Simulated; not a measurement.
A series of runs on GeSe (Pnma).

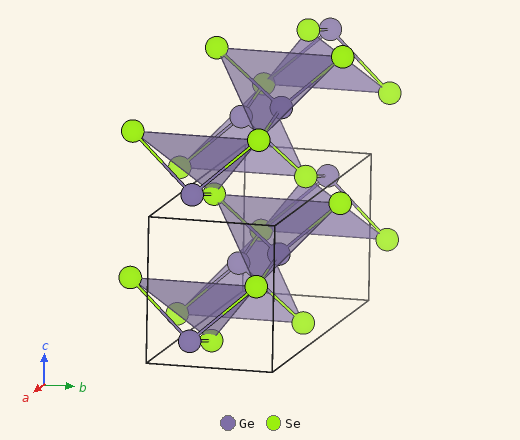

The structure (germanium purple, selenium green). 1×1×2 cells are drawn. Some periodic images of atoms are drawn too.

The database entry behind the starting cell differs from later determinations by our own check (about 0.3 % short), so it need not match the best structure at ambient conditions.

```
Ge Se
1.0
    10.79000    0.00000    0.00000
     0.00000    3.82000    0.00000
     0.00000    0.00000    4.38000
Ge Se
4 4
Direct
  0.12100 0.75000 0.89400
  0.62100 0.75000 0.60600
  0.37900 0.25000 0.39400
  0.87900 0.25000 0.10600
  0.85200 0.75000 0.49700
  0.35200 0.75000 0.00300
  0.64800 0.25000 0.99700
  0.14800 0.25000 0.50300
```

The cell and positions come from the Crystallography Open Database and are kept as given unless a step says otherwise.

Gaps on one mesh (2×4×4 mesh, 753 empty bands, screening to 150 eV, PAW set soft_1 files) as the start is changed. Program: an electronic-structure code.

| run | exact-exchange fraction | start gap (eV) | G0W0 gap (eV) |
| --- | --- | --- | --- |
| PBE | 0 | 0.734 | 1.136 |
| PBE with 15 % exact exchange | 0.15 | 1.419 | 1.349 |
| PBE with 40 % exact exchange | 0.4 | 2.643 | 1.682 |
| PBE with 50 % exact exchange | 0.5 | 3.158 | 1.811 |
| PBE with 90 % exact exchange | 0.9 | 5.340 | 2.312 |

Question: Fit the last column against the exact-exchange fraction by a straight line and predict the withheld run, PBE with 60 % exact exchange (exact-exchange fraction = 0.6). How good is the prediction?

Least squares: the means are x = 0.39 and y = 1.658 eV; Σ(x − x̄)(y − ȳ) = 0.6283 and Σ(x − x̄)² = 0.482, so the slope is 1.304.

G0W0: 1.150 +1.3036 x eV, with an r.m.s. residual of 0.010 eV. It predicts 1.932 eV; the run gave 1.939 eV, a miss of +0.007 eV, 1 % of the range of the series. The prediction is good.

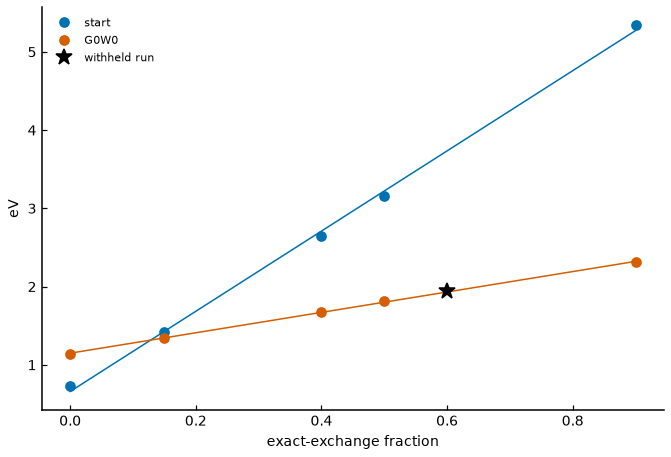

The fit and the withheld run.

The start's gap rises by 5.12 eV per unit and the G0W0 gap by 1.30 eV, 25 % of it: G0W0 removes part of the dependence on its start, not all.

Limits: not at the basis limit; no spin-orbit coupling; coarse k mesh.

Wall times in the study that this comes from, which may hold more runs than are used here (G0W0, GeSe, 8 atoms, k-mesh 2×4×4, cutoff 420 eV, 753 empty bands, screening cutoff 150 eV, contour deformation), all on 1 × NVIDIA H100 80GB HBM3 (shared by up to 6 runs) with 3 threads of AMD EPYC 7R13 (Zen 3), shared host:

| level | runs | wall time |
| --- | --- | --- |
| PBE | 1 | 75 s |
| PBEh | 5 | 3.7 to 6.1 min each |

[Paths, hosts, dates, memory and timing lines, banners, echoed tables and standing remarks are left out of the program output.]

[Logs are printed without paths, hosts, clocks, repeated set-up lines and the standing remarks that a program may print on its own settings, such as how far it seeks lower states.]

[Runs of the session that timed out or met a known fault of the program may be left out.]

[Cells called generated may have been cut or substituted from an entry of the Crystallography Open Database or the Materials Project.]

[Hosts, paths, dates, database ids (printed as entryN), source tags and the programs' standing remarks are cut or masked in the printed files.]
